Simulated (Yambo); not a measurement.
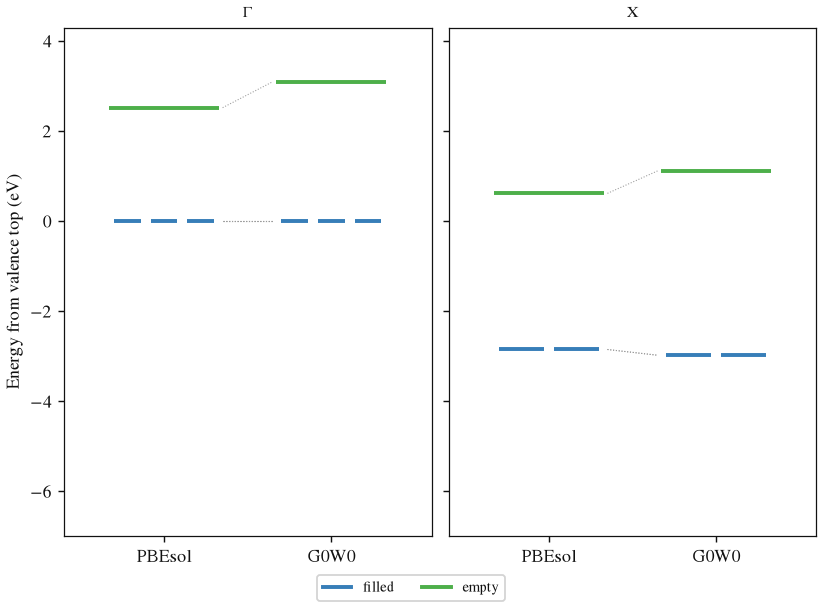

Levels at Γ and X in PBEsol and in G0W0, each set counted from its own valence top. Only the states that were corrected are drawn, so degenerate partners can be missing.

System: diamond-type Si, space group Fd-3m, 2 atoms in the primitive cell; cubic a = 5.444 Å. Starting point: PBEsol, PseudoDojo 0.4.1 SR PBEsol standard, no spin polarisation, no spin-orbit coupling, 6×6×6 k mesh, 490 eV cutoff, fixed occupations (Yambo). Many-body step: G0W0 with frequency dependence of W plasmon pole, bands in the response 34, bands in the self-energy 34, cutoff of the response matrix 4 Ry and cutoff of exchange and Vxc 36 Ry.

**What does G0W0 do to the gap?**

Over the k points that were corrected, the smallest gap goes from 0.61 eV in PBEsol (Γ to X) to 1.11 eV in G0W0 (Γ to X), a change of +0.50 eV (+82 %).

**Is the correction a rigid shift of the empty levels?**

Counted from the valence top, the lowest empty level moves by +0.58 eV at Γ and +0.50 eV at X: a spread of 0.08 eV on a mean of 0.54 eV, so one scissor shift describes them well. The top filled level also moves against the valence top, by −0.13 eV at X.

**What are the quasiparticle weights at the band edges?**

The quasiparticle weight (renormalisation factor) lies between 0.75 and 0.79 for the top filled and first empty levels.

| k point | PBEsol direct gap (eV) | G0W0 direct gap (eV) |
| --- | --- | --- |
| Γ | 2.51 | 3.09 |
| X | 3.47 | 4.09 |

This k mesh misses the band edges, so its gaps are larger than the crystal's. The screening block or the number of bands is too small for a converged GW gap. The k mesh is thin for GW. Bands, cutoffs and mesh are finite, so these values aren't at the basis limit.

Cost: the Yambo run behind this (2 atoms in its input) needed 34 s on one thread of Arm Neoverse V2. The host was shared, so the time is rough. The ground-state run before it isn't counted.
